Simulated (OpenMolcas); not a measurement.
# H2O (water), step by step

Aim: a series of 9 runs (HF/3-21G, CASSCF(8,6)/3-21G, CASPT2(8,6)/3-21G, CASPT2[IPEA 0](8,6)/3-21G, SC-NEVPT2(8,6)/3-21G, PC-NEVPT2(8,6)/3-21G, MC-PDFT[tPBE](8,6)/3-21G, MRCI(8,6)/3-21G, and more) of H2O (water). 

The calculation is run with OpenMolcas 26.06.

**Experimental background.**

The water molecule has been measured as vapour, isolated in solid neon, and enclosed singly in $\mathrm{C_{60}}$, where the cage alters its properties.

Infrared absorption of solid $\mathrm{H_2O@C_{60}}$ at 5 K puts the bending fundamental $\nu_2$ at $1569.2\ \mathrm{cm^{-1}}$ for ortho and $1571.0\ \mathrm{cm^{-1}}$ for para water, and the symmetric stretch $\nu_1$ at $3573.2$ and $3573.7\ \mathrm{cm^{-1}}$ respectively [2]. The antisymmetric stretch $\nu_3$, an average of two rovibrational lines, is $3659.6\ \mathrm{cm^{-1}}$ [2]. Combination bands lie at $5205.2$ ($\nu_2+\nu_3$), $6716.6$ ($2\nu_2+\nu_3$, 10 K) and $7065.8\ \mathrm{cm^{-1}}$ ($\nu_1+\nu_3$) [2]. The overtones $2\nu_2$, $3105.5\ \mathrm{cm^{-1}}$ at 10 K, and $2\nu_1$, $7027.0\ \mathrm{cm^{-1}}$, are estimates from para lines less their rotational energy [2]. Relative to free water, the cage lowers the bend and its overtone by 1.6% and the other frequencies by about 2.4% [2]. In solid neon at 6.5 K, a water band in the bending region appears at $1595.9\ \mathrm{cm^{-1}}$ [3]. Anharmonicity places the fundamentals of free water below its harmonic wavenumbers, by roughly $180\ \mathrm{cm^{-1}}$ for the stretches and $50\ \mathrm{cm^{-1}}$ for the bend, and the cage shift is additional.

The caged molecule also absorbs at $110\ \mathrm{cm^{-1}}$ through quantised motion of its centre of mass [2]. Fitted ground-state rotational constants, which absorb translation–rotation coupling, are $A=24.15\pm0.17$, $B=15.3\pm0.8$ and $C=8.48\pm0.07\ \mathrm{cm^{-1}}$ [2]. The dipole moment is $0.50\pm0.05$ D from infrared intensities, against $0.51\pm0.05$ D from earlier dielectric measurements [2]. Both are about a quarter of the free-molecule value, a reduction ascribed to the opposing dipole induced in the cage [2].

For $\mathrm{H_2{}^{17}O}$ vapour at 0.1–0.3 Pa, Lamb-dip spectroscopy gives $216698971.73\pm0.02$ MHz for the $1_{11}\leftarrow0_{00}$ line of the $(200)\leftarrow(000)$ overtone, with hyperfine structure removed [4]. This is a single rovibrational line, not the band origin. The $^{17}\mathrm{O}$ quadrupole coupling constants in the excited (200) state are $\chi_{aa}=-8.86\pm0.09$ and $\chi_{bb}=-1.86\pm0.14$ MHz, with $3\sigma$ uncertainties [4].

Electron impact gives an appearance energy of $12.6\pm0.5$ eV for $\mathrm{H_2O^+}$, measured on residual water from a copper carboxylate sample [5]. Emission from excited $\mathrm{H_2O^+}$ in high bending levels begins at $15.8\pm0.3$ eV, compared with an earlier $15.0\pm0.5$ eV [1]; these are not lowest ionisation energies.

Dissociation to $\mathrm{OH}(A\,^2\Sigma^+)$ has an emission threshold of $9.4\pm0.3$ eV, just above the thermochemical minimum, while an earlier measurement gave $9.0\pm0.3$ eV [1]. The two agree within their uncertainties. Balmer-$\alpha$ emission from the hydrogen fragment starts at $17.74\pm0.3$ eV, and emission from $\mathrm{OH^+}(A\,^3\Pi)$ at about $23.0\pm0.3$ eV [1]. The latter exceeds its thermochemical minimum by more than 1 eV, so it is better read as an onset of detectable emission than as a reaction energy.

Sources

[1] "Diagnostics of collisions between electrons and water molecules in near-ultraviolet and visible wavelengths" (2019, arXiv:1909.08878)
[2] "Infrared spectroscopy of endohedral water in C$_{60}$" (2021, arXiv:2102.06389)
[3] "Separate silicate and carbonaceous solids formed from mixed atomic and molecular species diffusing in neon ice" (2020, arXiv:2002.10728)
[4] "Hyperfine-Resolved Near-Infrared Spectra of H217O" (2021, doi:10.1021/acs.jpca.1c05681)
[5] "Electron interaction with copper(II) carboxylate compounds" (2018, doi:10.3762/bjnano.9.38)

The runs below aren't set against these values.

## (1) The structure to begin with

H2O has 3 atoms, charge 0, and is taken as a singlet. SMILES: `O`. The O1–H2 distance was set to 1.679 Å, away from the relaxed value. At this shape a bond of the SMILES string is far longer than usual.

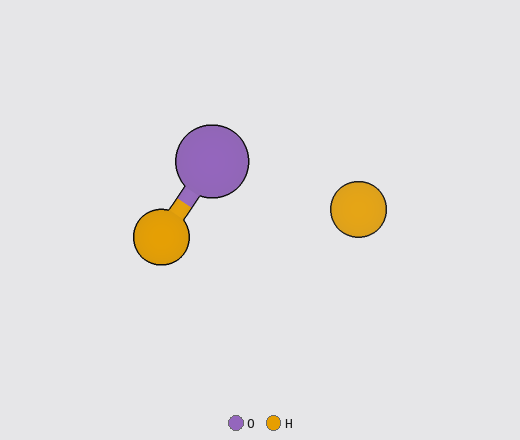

Viewed from a chosen angle; oxygen purple, hydrogen amber.

## (2) A single-point energy at HF/3-21G (run 1)

step1.input reads:

```
&gateway
baslib=$CurrDir
coord
3
bohr
O     -1.66215586    -0.11515802    -0.91181175
H      0.88155724     1.03632581     0.59583065
H     -1.39967290    -1.90813017    -0.97625141
basis=3-21G
group=NoSym
&seward
&scf
prorbitals=1 1
```

The basis set 3-21G is read from a file made from the Basis Set Exchange's data (not shown).

On the command line:

```sh
$ export MOLCAS_MEM=1860
$ pymolcas step1.input > step1.log
```

Output:

```text
--- Start Module: gateway ---
[...]
--- Stop Module: gateway /rc=_RC_ALL_IS_WELL_ ---
--- Start Module: seward ---
[...]
      Basis functions           13
--- Stop Module: seward /rc=_RC_ALL_IS_WELL_ ---
--- Start Module: scf ---
[...]
       Convergence after  11 Iterations
[...]
::    Total SCF energy                                -75.4342227160
[...]
      Total spin, S                                     0.0000000000
[...]
      Total electronic charge=   10.000000
      Total            charge=   -0.000000
[...]
      Dipole Moment (debye):
      Origin of the operator (angstrom)=   -0.7965   -0.0799   -0.4398
                   X=  1.4945E+00               Y= -1.4332E+00               Z=  6.4302E-01           Total=  2.1682E+00
      Quadrupole Moment (debye*angstrom):
[...]
--- Stop Module: scf /rc=_RC_ALL_IS_WELL_ ---
[...]
```

Wall time 1.3 s (1 thread of Arm Neoverse V2, shared host); peak memory 0.37 GiB.

## (3) The energy at CASSCF(8,6)/3-21G (run 2)

step2.input reads:

```
&gateway
 baslib=$CurrDir
 coord
 3
 bohr
 O     -1.66215586    -0.11515802    -0.91181175
 H      0.88155724     1.03632581     0.59583065
 H     -1.39967290    -1.90813017    -0.97625141
 basis=3-21G
 group=NoSym

&seward

&rasscf
 fileorb=$CurrDir/step1.ScfOrb
 spin=1
 nactel=8 0 0
 inactive=1
 ras2=6
 orblisting=Nothing
```

The basis set 3-21G is read from a file made from the Basis Set Exchange's data (not shown).

On the command line:

```sh
$ export MOLCAS_MEM=1860
$ pymolcas step2.input > step2.log
```

Output:

```text
--- Start Module: gateway ---
[...]
--- Stop Module: gateway /rc=_RC_ALL_IS_WELL_ ---
--- Start Module: seward ---
[...]
      Basis functions           13
--- Stop Module: seward /rc=_RC_ALL_IS_WELL_ ---
--- Start Module: rasscf ---
[...]
      Number of active orbitals                  6
[...]
      Spin quantum number                      0.0
[...]
      Active orbitals                            6
[...]
      Number of CSFs                           105
[...]
      Number of root(s) required                 1
[...]
      Convergence after 10 iterations
[...]
      printout of CI-coefficients larger than  0.05 for root  1
      energy=     -75.541914
      conf/sym  111111     Coeff  Weight
             1  222200  -0.93340 0.87124
             3  222020   0.33694 0.11353
            52  202202   0.09537 0.00909
      Natural orbitals and occupation numbers for root  1
      sym 1:   1.998395   1.975389   1.999140   1.766417   0.235077   0.025581
      ************************************************************************************************************************
      *                                                    Final results                                                     *
[...]
::    RASSCF root number  1 Total energy:    -75.54191432
[...]
      Total electronic charge=   10.000000
      Total            charge=   -0.000000
[...]
      Dipole Moment (debye):
      Origin of the operator (angstrom)=   -0.7965   -0.0799   -0.4398
                   X=  8.5349E-01               Y= -1.5772E+00               Z=  2.7989E-01           Total=  1.8151E+00
      Quadrupole Moment (debye*angstrom):
[...]
--- Stop Module: rasscf /rc=_RC_ALL_IS_WELL_ ---
[...]
```

It took 1.4 s on 1 thread of Arm Neoverse V2, shared host; peak memory 0.37 GiB.

Runs 3 to 8 aren't shown in full; the table further down has their settings and results.

## (4) The energy at MRACPF(8,6)/3-21G (run 9)

step9.input reads:

```
* H2O MR-ACPF

&GATEWAY
 BasLib=$CurrDir
 Coord
 3
 bohr
 O     -1.66215586    -0.11515802    -0.91181175
 H      0.88155724     1.03632581     0.59583065
 H     -1.39967290    -1.90813017    -0.97625141
 Basis=3-21G
 Group=NoSym

&SEWARD

&RASSCF
 FileOrb=$CurrDir/step2.RasOrb
 Spin=1
 Nactel=8 0 0
 Inactive=1
 Ras2=6
 OrbListing=Nothing

&MOTRA
 LumOrb
 Frozen=1

&GUGA
 Electrons=8
 Spin=1
 Inactive=0
 Active=6
 CIAll=1

&MRCI
 ACPF
```

The basis set 3-21G is read from a file made from the Basis Set Exchange's data (not shown).

On the command line:

```sh
$ export MOLCAS_MEM=1860
$ pymolcas step9.input > step9.log
```

Output:

```text
--- Start Module: gateway ---
[...]
--- Stop Module: gateway /rc=_RC_ALL_IS_WELL_ ---
[...]
      Basis functions           13
[...]
      Number of active orbitals                  6
[...]
      Spin quantum number                      0.0
[...]
      Active orbitals                            6
[...]
      Number of CSFs                           105
[...]
      Number of root(s) required                 1
[...]
      Convergence after  4 iterations
[...]
      printout of CI-coefficients larger than  0.05 for root  1
      energy=     -75.541914
      conf/sym  111111     Coeff  Weight
             1  222200  -0.93340 0.87124
             3  222020   0.33694 0.11353
            52  202202   0.09537 0.00909
      Natural orbitals and occupation numbers for root  1
      sym 1:   1.998395   1.975389   1.999140   1.766418   0.235076   0.025581
      ************************************************************************************************************************
      *                                                    Final results                                                     *
[...]
::    RASSCF root number  1 Total energy:    -75.54191432
[...]
      Dipole Moment (debye):
      Origin of the operator (angstrom)=   -0.7965   -0.0799   -0.4398
                   X=  8.5349E-01               Y= -1.5772E+00               Z=  2.7989E-01           Total=  1.8151E+00
      Quadrupole Moment (debye*angstrom):
[...]
--- Start Module: guga ---
[...]
       USE THE DEFAULT ACPF G-VALUE GFAC=  0.25000000000000000
[...]
    MR ACPF CALCULATION.
[...]
            REFERENCE CI ENERGY:   -75.54191432
[...]
        ACPF CORRELATION ENERGY:    -0.07206049
                    ACPF ENERGY:   -75.61397480
[...]
      Total electronic charge=   10.000000
      Total            charge=    0.000000
[...]
  ACPF State   1     Total energy:    -75.61397480
[...]
```

It took 1.6 s on 1 thread of Arm Neoverse V2, shared host; peak memory 0.37 GiB.

## (5) All runs side by side

```tsv
run	level	active rule	inactive	energy (Eh)	dipole moment (D) of the reference	wall time
1	HF/3-21G	–	–	-75.434223	2.17	1.3 s
2	CASSCF(8,6)/3-21G	full valence	1	-75.541914	1.82	1.4 s
3	CASPT2(8,6)/3-21G	full valence	1	-75.608618	1.82	1.4 s
4	CASPT2[IPEA 0](8,6)/3-21G	full valence	1	-75.609114	1.82	1.4 s
5	SC-NEVPT2(8,6)/3-21G	full valence	1	-75.604746	1.82	1.4 s
6	PC-NEVPT2(8,6)/3-21G	full valence	1	-75.605818	1.82	1.4 s
7	MC-PDFT[tPBE](8,6)/3-21G	full valence	1	-75.769553	1.82	1.5 s
8	MRCI(8,6)/3-21G	full valence	1	-75.613060	1.82	1.6 s
9	MRACPF(8,6)/3-21G	full valence	1	-75.613975	1.82	1.6 s
```

## (6) Outcome

| quantity | value |
| --- | --- |
| run 9, MRACPF(8,6)/3-21G: total energy | -75.61397 Eh |
| run 9, MRACPF(8,6)/3-21G: dipole moment (CASSCF density) | 1.82 D |

Below the HF energy at the same shape and in the same basis (3-21G): CASSCF(8,6) -107.7 mEh; CASPT2(8,6) -174.4 mEh; CASPT2[IPEA 0](8,6) -174.9 mEh; SC-NEVPT2(8,6) -170.5 mEh; PC-NEVPT2(8,6) -171.6 mEh; MRCI(8,6) -178.8 mEh. Active-space methods hold only the correlation inside their space unless a perturbation or CI step follows. In run 1 a closed-shell determinant meets a far-stretched bond, which it describes badly. All runs together took 13 s, the longest 1.6 s.
